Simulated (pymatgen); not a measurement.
# What a change of the lattice constants does to the lines of BaRh₂

BaRh₂, cubic, space group Fd3̄m (No. 227); a = 7.915 Å (computed by DFT). Kinematic patterns for Cu Kα radiation (1.5418 Å), computed for this cell and for copies with all axes scaled by −2.0 % and +1.0 %.

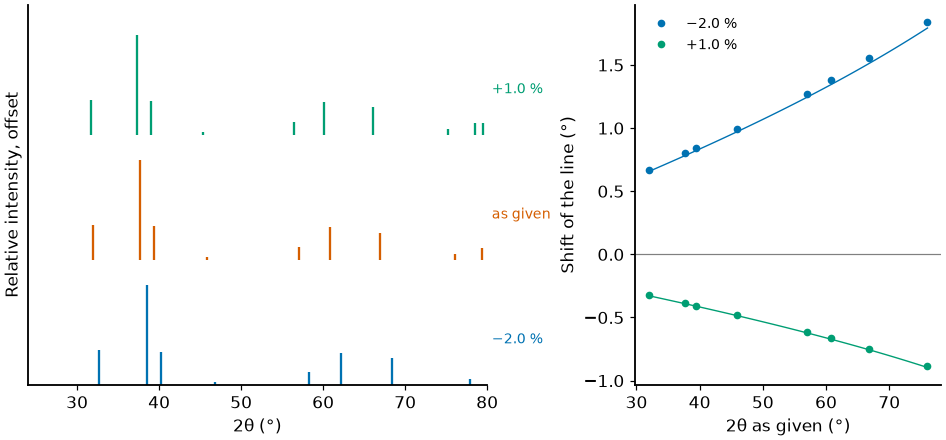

When every axis shrinks by 2.0 %, (220) at 31.98° moves by 0.67° and (620) at 76.05° by 1.84°. Differentiating Bragg's law gives Δ(2θ) = −2 tan θ · Δd/d (the curves on the right), so the same strain shifts lines at high angles most. That's why lattice constants are best taken from them. The structure is taken as given: this run doesn't tell whether it is the form that the compound takes at room conditions.

Run times and hardware (pymatgen, X-ray powder pattern, BaRh2): 2 runs, 1.5 s each, on 1 thread of Arm Neoverse V1, shared host.
